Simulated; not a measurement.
**Band extrema and thermoelectric coefficients of MgO**

Wanted: the gap, valleys, effective masses and constant-relaxation-time transport of MgO.

Program: an electronic-structure code. Level of theory: DFT PBEsol, scalar-relativistic, plane waves, norm-conserving pseudopotentials. Results are calculated unless marked as measured.

## (1) The starting structure

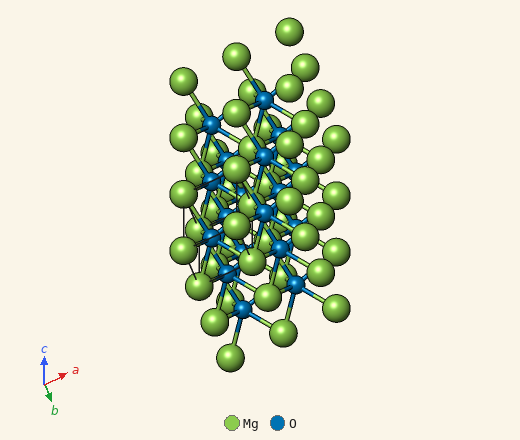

Start, viewed from a free direction; magnesium green, oxygen blue. 2×3×3 cells are drawn. Bonds to atoms that aren't drawn are left out. Some periodic images of atoms are drawn too.

Coordinates:

```cif
data_structure
_symmetry_space_group_name_H-M 'P-6m2'
_symmetry_Int_Tables_number 187
_cell_length_a 2.9380
_cell_length_b 2.9380
_cell_length_c 2.6797
_cell_angle_alpha 90.000
_cell_angle_beta 90.000
_cell_angle_gamma 120.000
_cell_volume 20.03
loop_
_atom_site_label
_atom_site_type_symbol
_atom_site_symmetry_multiplicity
_atom_site_Wyckoff_symbol
_atom_site_fract_x
_atom_site_fract_y
_atom_site_fract_z
_atom_site_occupancy
Mg1 Mg 1 a 0.00000 0.00000 0.00000 1
O1 O 1 d 0.33333 0.66667 0.50000 1
```

## (2) A first look on a coarse mesh

A cheap first run: it tells metal from semiconductor and sets the mesh and the occupations of what follows.

Input file input.yaml:

```yaml
crystal:
  lattice:
    - [2.938021, 0.0, 0.0]
    - [-1.46901, 2.544401, 0.0]
    - [0.0, 0.0, 2.67968]
  atoms:
    - { symbol: Mg, position: [0.0, 0.0, 0.0] }
    - { symbol: O, position: [0.333333, 0.666667, 0.5] }
kpoints:
  mp_grid: { grid: [9, 9, 6] }
hamiltonian:
  xc: pbesol
  pseudopotentials: { kind: nc }
scf:
  occupations: { method: gaussian, width: 0.1 }
output:
  forces: true
  stress: true
  eigenvalues: true
```

Started as:

```sh
> dft run input.yaml --threads 4 --pin off --max-ram 9216MiB --backend cpu --events-out ev --progress --plain --runs-dir out
```

Numbers of over 12 decimals in the logs are rounded to 6 here.

Log:

```text
Warning: the atoms were moved onto the symmetric positions of the space group found under crystal.symmetry.tolerance 1.0e-5 (fractional; no operation is sought that the atoms, as they stand in a round, miss by more than twice it, and no atom is moved by as much as it), and the run uses the moved positions. Before a round's move an operation carried an atom to 1.47e-6 Å from where it should land, the largest such dist [...]
Engine: dft, aarch64-unknown-linux-gnu
Pseudopotentials: kind: nc
Pseudopotential: Mg, nc, valence charge 10, recommended cutoff 1142.878222 eV (normal), Mg.nc.paw (PseudoDojo's, or run here from an input of PseudoDojo's)
Pseudopotential: O, nc, valence charge 6, recommended cutoff 1142.878222 eV (normal), O.nc.paw (PseudoDojo's, or run here from an input of PseudoDojo's)
Functional definition: PBEsol
  exchange = pbesol_x
  correlation = pbesol_c
Crystal: 2 atoms, lattice volume = 20.032 Å³
Basis set: ecut = 1142.878222 eV, 1737 PW (Γ), exchange–correlation on 72×72×60 points (8 copies of the dense FFT grid, shifted against one another)
Bands: 12, of which v1, the nominal top of the filled ones, is band 8 counted from 1 (7 counted from 0)
Symmetry: 12 space group operations
Space group: P-6m2 (ITA 187), of the structure as read, at distance tolerance 2.7e-5 Å
k-points: 48 of 486 (time reversal used)
Non-local potential: Mg, projectors of the file, l = 0: 2, l = 1: 2
Non-local potential: O, projectors of the file, l = 0: 2, l = 1: 2, l = 2: 1
Initial density: superposition of atomic densities (chi_scale 0.1, normalization cell, long waves kept (reshape's long-wave potential 0.00 eV rms))
Initial wavefunctions: pseudopotential atomic-orbital guess
Functional: x = pbesol(κ = 0.804, μ = 0.123457), c = pbesol(β = 0.046)
SCF iter   1: F=—  HF=-2065.332223 eV  |F-HF|=—  |Δ(HF+E_count)|=         —  Δρ=9.15e-2  dr2=7.79e-1  ethr=3.10e-3  ⟨swp⟩=5.5  Hψ=3701  notcnv=0
preconditioner: auto → none  [insulator: Δε(μ)=2.812 eV  Ē_g=17.372 eV  σ=0.100 eV  W_gap=1.00  n_scr=8 (ndim 8)  ℏωp=23.5 eV  f_vac=0.000  D(μ)=0.00/eV (n_scr^D=0)  ε∞_Penn≈2.8]
SCF iter   2: F=—  HF=-2065.007736 eV  |F-HF|=—  |Δ(HF+E_count)|=   3.24e-1  Δρ=2.98e-2  dr2=1.02e-1  ethr=3.10e-3  ⟨swp⟩=2.2  Hψ=1461  notcnv=0
SCF iter   3: F=—  HF=-2064.987044 eV  |F-HF|=—  |Δ(HF+E_count)|=   2.07e-2  Δρ=1.08e-2  dr2=1.01e-2  ethr=6.37e-4  ⟨swp⟩=2.4  Hψ=1077  notcnv=0
SCF iter   4: F=—  HF=-2064.985828 eV  |F-HF|=—  |Δ(HF+E_count)|=   1.22e-3  Δρ=4.37e-3  dr2=2.43e-3  ethr=6.34e-5  ⟨swp⟩=2.0  Hψ=768  notcnv=0
SCF iter   5: F=—  HF=-2064.985560 eV  |F-HF|=—  |Δ(HF+E_count)|=   2.68e-4  Δρ=1.75e-3  dr2=3.78e-4  ethr=1.52e-5  ⟨swp⟩=1.2  Hψ=594  notcnv=0
SCF iter   6: F=—  HF=-2064.985520 eV  |F-HF|=—  |Δ(HF+E_count)|=   4.02e-5  Δρ=3.26e-4  dr2=1.38e-5  ethr=2.36e-6  ⟨swp⟩=2.1  Hψ=664  notcnv=0
SCF iter   7: F=—  HF=-2064.985344 eV  |F-HF|=—  |Δ(HF+E_count)|=   1.76e-4  Δρ=3.14e-5  dr2=1.42e-7  ethr=8.65e-8  ⟨swp⟩=2.0  Hψ=700  notcnv=0
SCF iter   8: F=-2064.985344 eV  HF=-2064.985344 eV  |F-HF|=6.19e-10  |Δ(HF+E_count)|=   2.00e-9  Δρ=3.29e-6  dr2=1.01e-9  ethr=6.25e-10  ⟨swp⟩=6.0  Hψ=2653  notcnv=0
SCF 1 converged in 8 iterations: F = -2064.985344 eV  dr2 = 1.01e-9
SCF converged after 8 iterations
Free energy (F): -2064.985344 eV
Harris-Foulkes:  -2064.985344 eV  (|F-HF|=6.19e-10)
Internal energy: -2064.985344 eV  (E = F + TS)
E sigma→0 (E₀):  -2064.985344 eV
Fermi energy:    9.206629 eV
--- Per-component energies (eV) ---
  E_band       = -307.519184
  E_kinetic    = 1226.784757
  E_local      = -1732.339622  (includes V_loc(G=0)·N_el)
  E_nonlocal   = -564.516208
  E_hartree    = 584.711920
  E_xc         = -326.850400
  E_vxc        = -406.871105  (∫ρ·V_xc dr)
  E_ewald      = -1252.775792
  E_smearing   = -0.000000  (= −TS)
  E_closure    = 0.000000  (closes the sum)
  Σ components = -2064.985344   (vs F -2064.985344, Δ=0.00e0)
--- Forces (eV/Å), atoms counted from 1 ---
  atom   1  Mg    -0.00000000    -0.00000000     0.00000000
  atom   2  O      0.00000000    -0.00000000     0.00000000
  max |Σ_I F_I| component: 5.70e-17 eV/Å
--- Stress (GPa, compression-positive) ---
       -3.860519       0.000000       0.000000
        0.000000      -3.860519       0.000000
        0.000000       0.000000      -4.036022
  P = ⅓ Tr σ = -3.9190 GPa (-39.190 kbar)
--- Band table (eV; the first three rows and the last of 48) ---
  k-point 0: bands = [... 4 lower, -9.5809, 7.1306, 7.1306, 7.3267, 10.6763, 19.5557, 23.2370, 23.2370]
  k-point 1: bands = [... 4 lower, -9.3337, 5.6115, 7.2511, 7.2511, 11.9880, 19.6389, 23.6077, 23.6077]
  k-point 2: bands = [... 4 lower, -8.7771, 3.3177, 7.5044, 7.5044, 13.9904, 18.5272, 24.6185, 24.6185]
  k-point 47: bands = [... 4 lower, -7.6546, 4.2104, 5.2252, 5.2548, 13.9674, 18.1870, 21.0420, 22.3320]
```

Wall time 1.7 s (4 threads of Arm Neoverse V1, shared host); peak memory 0.31 GiB; 4.8 s of CPU time.

The column dr2 measures how far the density is from self-consistency, as an energy; F and HF (Harris–Foulkes) agree once it is small.

A gap read on the k-mesh alone can miss the band edges.

Numbers from this step:

```
free energy                         : -2064.9853 eV
pressure                            : -3.919 GPa
energy per atom                     : -1032.4927 eV
volume per atom                     : 10.02 Å³/atom
VBM k                               : 0.3333, 0.3333, 0
CBM k                               : 0, 0, 0
gap on the ground-state mesh        : 2.942 eV
direct gap on the ground-state mesh : 3.350 eV
```

The cell starts stretched (-3.9 GPa), and the mesh shows a gap of 2.94 eV.

## (3) Relaxation

Gaps and masses hang on the geometry, which is therefore relaxed at this level first.

input.yaml, the sections that differ from step 2:

```yaml
kpoints:
  mp_grid: { grid: [9, 9, 8] }
scf:
  occupations: { method: gaussian, width: 0.02 }
relax:
  adjacent_minimum: "off"
  f_tol: 0.005
  max_steps: 80
  cell: { stress_tol: 0.05 }
# crystal, hamiltonian, output: as in step 2
```

Log:

```text
[...]
Crystal: 2 atoms, lattice volume = 20.032 Å³
Basis set: ecut = 1142.878222 eV, 1737 PW (Γ), exchange–correlation on 72×72×60 points (8 copies of the dense FFT grid, shifted against one another)
Bands: 12, of which v1, the nominal top of the filled ones, is band 8 counted from 1 (7 counted from 0)
Symmetry: 12 space group operations
[...]
k-points: 60 of 648 (time reversal used)
[...]
SCF iter   1: F=—  HF=-2065.333040 eV  |F-HF|=—  |Δ(HF+E_count)|=         —  Δρ=9.15e-2  dr2=7.79e-1  ethr=3.10e-3  ⟨swp⟩=5.3  Hψ=4671  notcnv=0
[...]
SCF iter   8: F=-2064.986025 eV  HF=-2064.986025 eV  |F-HF|=5.51e-10  |Δ(HF+E_count)|=   1.22e-9  Δρ=3.09e-6  dr2=9.09e-10  ethr=6.25e-10  ⟨swp⟩=6.1  Hψ=3348  notcnv=0
SCF 1 converged in 8 iterations: F = -2064.986025 eV  dr2 = 9.09e-10
relax step   1: F+E_penalty+E_count = -2064.98602450 eV  Δ(F+E_penalty+E_count) = +0.000e0 eV  max|allowed force component| = 2.667e-17 eV/Å  Δτ_max = 0.0000 Å  P = -3.914 GPa  Ω = 20.032 Å³  (8 SCF iters, dr2 threshold 1.00e-7 eV, accepted)
Crystal: 2 atoms, lattice volume = 19.768 Å³
Basis set: ecut = 1142.878222 eV, 1707 PW (Γ), exchange–correlation on 72×72×60 points (8 copies of the dense FFT grid, shifted against one another)
[...]
iter 1 solved again at ethr=1.89e-6 eV; its pass at ethr=3.10e-3 eV (dr2=3.02e-4 eV) is discarded
[...]
SCF iter   5: F=-2064.990947 eV  HF=-2064.990947 eV  |F-HF|=2.59e-9  |Δ(HF+E_count)|=   5.83e-8  Δρ=1.32e-5  dr2=2.31e-8  ethr=1.25e-9  ⟨swp⟩=5.1  Hψ=3451  notcnv=0
SCF 2 converged in 5 iterations: F = -2064.990947 eV  dr2 = 2.31e-8
relax step   2: F+E_penalty+E_count = -2064.99094697 eV  Δ(F+E_penalty+E_count) = -4.922e-3 eV  max|allowed force component| = 1.908e-17 eV/Å  Δτ_max = 0.0000 Å  P = -2.205 GPa  Ω = 19.768 Å³  energy of the carried Pulay correction = +1.105e-4 eV  (5 SCF iters, dr2 threshold 2.00e-7 eV, accepted)
Crystal: 2 atoms, lattice volume = 19.434 Å³
Basis set: ecut = 1142.878222 eV, 1683 PW (Γ), exchange–correlation on 72×72×60 points (8 copies of the dense FFT grid, shifted against one another)
[...]
SCF iter   5: F=-2064.993127 eV  HF=-2064.993127 eV  |F-HF|=4.73e-9  |Δ(HF+E_count)|=   7.74e-8  Δρ=1.24e-5  dr2=1.57e-8  ethr=1.25e-9  ⟨swp⟩=5.5  Hψ=3553  notcnv=0
SCF 3 converged in 5 iterations: F = -2064.993127 eV  dr2 = 1.57e-8
relax step   3: F+E_penalty+E_count = -2064.99312665 eV  Δ(F+E_penalty+E_count) = -2.180e-3 eV  max|allowed force component| = 3.585e-17 eV/Å  Δτ_max = 0.0000 Å  P = +0.324 GPa  Ω = 19.434 Å³  energy of the carried Pulay correction = +2.531e-4 eV  (5 SCF iters, dr2 threshold 2.00e-7 eV, accepted)
[...]
relax step   4: F+E_penalty+E_count = -2064.99327186 eV  Δ(F+E_penalty+E_count) = -1.452e-4 eV  max|allowed force component| = 3.441e-17 eV/Å  Δτ_max = 0.0000 Å  P = +0.020 GPa  Ω = 19.466 Å³  energy of the carried Pulay correction = +2.391e-4 eV  (4 SCF iters, dr2 threshold 2.00e-7 eV, accepted)
[...]
relax step   5: F+E_penalty+E_count = -2064.99327311 eV  Δ(F+E_penalty+E_count) = -1.254e-6 eV  max|allowed force component| = 2.660e-17 eV/Å  Δτ_max = 0.0000 Å  P = +0.000 GPa  Ω = 19.470 Å³  energy of the carried Pulay correction = +2.376e-4 eV  (3 SCF iters, dr2 threshold 2.53e-8 eV, accepted)
[...]
SCF iter   1: F=—  HF=-2064.993279 eV  |F-HF|=—  |Δ(HF+E_count)|=         —  Δρ=5.47e-5  dr2=3.56e-8  ethr=3.64e-7  ⟨swp⟩=4.0  Hψ=6880  notcnv=0
eigensolver tolerance schedule: the retry pair's looser diagonalisation over-reported the residual by 1636.93 of it (diagonalisation noise at 0.24 of the residual, at the tolerance the schedule requests for it); recorded, not acted on — ethr = c·dr2/N_el stays at c = 1.0e-1
SCF iter   2: F=—  HF=-2064.993107 eV  |F-HF|=—  |Δ(HF+E_count)|=   1.72e-4  Δρ=2.82e-5  dr2=1.10e-8  ethr=2.22e-10  ⟨swp⟩=2.1  Hψ=1211  notcnv=0
[...]
SCF iter   5: F=-2064.993107 eV  HF=-2064.993107 eV  |F-HF|=5.46e-12  |Δ(HF+E_count)|=  9.64e-11  Δρ=2.91e-7  dr2=7.08e-12  ethr=1.00e-12  ⟨swp⟩=6.0  Hψ=3080  notcnv=0
SCF 6 converged in 5 iterations: F = -2064.993107 eV  dr2 = 7.08e-12
relax step   6: F+E_penalty+E_count = -2064.99310698 eV  Δ(F+E_penalty+E_count) = +1.661e-4 eV  max|allowed force component| = 2.776e-17 eV/Å  Δτ_max = 0.0000 Å  P = -0.036 GPa  Ω = 19.470 Å³  stress off target by 3.67e-2 GPa  SCF on the basis re-selected at this cell (its energy is not comparable with the rows above)  (5 SCF iters)
basis re-selected at this cell: Δ(F+E_penalty+E_count) = +1.661e-4 eV, ΔP = -0.036 GPa vs the last step (what re-selecting the basis moved, of the pressure what is left beyond the Pulay correction that the steps carried, after the strain that the cell walked since its last selection, with what the two solves' SCF thresholds leave and, on support functions, any second-order correction that the steps lacked; it is no m [...]
SCF converged after 5 iterations
Free energy (F): -2064.993107 eV
[...]
Internal energy: -2064.993107 eV  (E = F + TS)
E sigma→0 (E₀):  -2064.993107 eV
Fermi energy:    9.652618 eV
[...]
--- Stress (GPa, compression-positive) ---
       -0.035699       0.000000       0.000000
        0.000000      -0.035699       0.000000
        0.000000       0.000000      -0.036688
  P = ⅓ Tr σ = -0.0360 GPa (-0.360 kbar)
--- Band table (eV; the first three rows and the last of 60) ---
  k-point 0: bands = [... 4 lower, -9.3826, 7.4640, 7.4640, 7.6529, 11.2350, 19.9924, 23.8444, 23.8444]
  k-point 1: bands = [... 4 lower, -9.2331, 6.5368, 7.5358, 7.5358, 12.0833, 20.1335, 24.0505, 24.0505]
  k-point 2: bands = [... 4 lower, -8.8434, 4.6463, 7.7150, 7.7150, 13.5264, 19.8465, 24.6441, 24.6441]
  k-point 59: bands = [... 4 lower, -7.3508, 4.4552, 5.5017, 5.5037, 14.3769, 18.8180, 21.7173, 22.9198]
--- Relaxed structure (5 steps of the walk, 5 accepted, 1 SCFs on fresh bases) ---
  F+E_penalty+E_count = -2064.99310698 eV   max|allowed force component| = 2.776e-17 eV/Å   (the final SCF, on the basis selected at the relaxed cell)
  cell:  # Å, volume = 19.4699 Å³
    - [2.908845, -2.858084284435875e-7, 0.0]
    - [-1.454422, 2.519134, 0.0]
    - [0.0, 0.0, 2.657000]
  atoms:
    - { symbol: Mg, position: [-1.8503699430566214e-17, -1.850372590034581e-17, 0.0] }
    - { symbol: O, position: [0.333333, 0.666667, 0.5] }
```

Run time: 9.2 s. Hardware: 4 threads; peak memory 0.36 GiB.

Step by step:

```
step  energy less that of the first step (eV)  largest force component (eV/Å)  pressure (GPa)  volume (Å³)
   1                                   0.0000                          0.0000           -3.91        20.03
   2                                  -0.0049                          0.0000           -2.20        19.77
   3                                  -0.0071                          0.0000            0.32        19.43
   4                                  -0.0072                          0.0000            0.02        19.47
   5                                  -0.0072                          0.0000            0.00        19.47
  6*                                  -0.0071                          0.0000           -0.04        19.47
```

Relaxation steps marked * repeat the geometry before them on a plane-wave basis chosen anew for their cell, so energy and pressure can jump there.

Forces are held to the 12 operations that the run works with; a distortion that breaks them can't arise in this run.

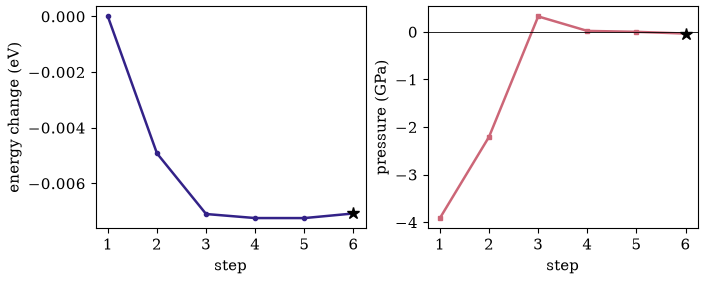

Energy and pressure along the relaxation. Stars mark steps on a basis chosen anew.

```
conventional cell, symmetrised  before  after  change
                         a (Å)   2.938  2.909  -1.0 %
                         b (Å)   2.938  2.909  -1.0 %
                         c (Å)   2.680  2.657  -0.8 %
              volume (Å³/atom)   10.02   9.73  -2.8 %
```

The relaxed structure:

```cif
data_structure
_symmetry_space_group_name_H-M 'P 1'
_symmetry_Int_Tables_number 1
_cell_length_a 2.9088
_cell_length_b 2.9088
_cell_length_c 2.6570
_cell_angle_alpha 90.000
_cell_angle_beta 90.000
_cell_angle_gamma 120.000
_cell_volume 19.47
loop_
_atom_site_label
_atom_site_type_symbol
_atom_site_fract_x
_atom_site_fract_y
_atom_site_fract_z
_atom_site_occupancy
Mg1 Mg 0.00000 0.00000 0.00000 1
O2 O 0.33333 0.66667 0.50000 1
```

This step gave:

| Item | Value |
| --- | --- |
| free energy | -2064.9931 eV |
| pressure | -0.03603 GPa |
| energy per atom | -1032.4966 eV |
| volume per atom | 9.735 Å³/atom |
| gap on the ground-state mesh | 3.165 eV |
| direct gap on the ground-state mesh | 3.582 eV |

The relaxation ends with a pressure of -0.04 GPa.

## (4) Tight relaxation

The runs that follow take small differences, which need a base closer to rest than an ordinary relaxation gives.

input.yaml, the sections that differ from step 3:

```yaml
crystal:
  lattice:
    - [2.9088449017, -2.858e-07, 0.0]
    - [-1.4544222033, 2.5191337235, 0.0]
    - [0.0, 0.0, 2.6570001673]
  atoms:
    - { symbol: Mg, position: [0.0, 0.0, 0.0] }
    - { symbol: O, position: [0.3333333333, 0.6666666667, 0.5] }
scf:
  occupations: { method: fixed }
relax:
  adjacent_minimum: "off"
  f_tol: 0.001
  max_steps: 60
  cell: { stress_tol: 0.01 }
# kpoints, hamiltonian, output: as in step 3
```

Log:

```text
[...]
Crystal: 2 atoms, lattice volume = 19.470 Å³
Basis set: ecut = 1142.878222 eV, 1695 PW (Γ), exchange–correlation on 72×72×60 points (8 copies of the dense FFT grid, shifted against one another)
Bands: 12, of which v1, the nominal top of the filled ones, is band 8 counted from 1 (7 counted from 0)
Symmetry: 12 space group operations
[...]
k-point 59: bands = [... 4 lower, -7.3480, 4.4574, 5.5039, 5.5062, 14.3807, 18.8237, 21.7233, 22.9250]
--- Relaxed structure (3 steps of the walk, 3 accepted, 1 SCFs on fresh bases) ---
[...]
cell:  # Å, volume = 19.4649 Å³
    - [2.908599, -2.857989355507987e-7, 0.0]
    - [-1.454299, 2.518921, 0.0]
    - [0.0, 0.0, 2.656770]
  atoms:
    - { symbol: Mg, position: [0.0, -3.7007434155248937e-17, 0.0] }
    - { symbol: O, position: [0.333333, 0.666667, 0.500000] }
[key lines of the parts left out:]
SCF converged after 5 iterations
Free energy (F): -2064.993107 eV
Fermi energy:    8.073314 eV
P = ⅓ Tr σ = 0.0012 GPa (0.012 kbar)
```

The job ended after 5.7 s (4 threads; peak memory 0.36 GiB).

Little changed from the start: no atom moved by 0.005 Å and no cell edge by 0.1 %.

Numbers from this step:

```
pressure                            : 0.001228 GPa
volume per atom                     : 9.732 Å³/atom
gap on the ground-state mesh        : 3.167 eV
direct gap on the ground-state mesh : 3.584 eV
```

[end of part 1 of 3]

[Launcher and loader lines and one remark on files are left out of these logs.]

[Logs are printed without paths, hosts, clocks, repeated set-up lines and the standing remarks that a program may print on its own settings, such as how far it seeks lower states.]

[Hosts, paths, dates, database ids (printed as entryN), source tags and the programs' standing remarks are cut or masked in the printed files.]
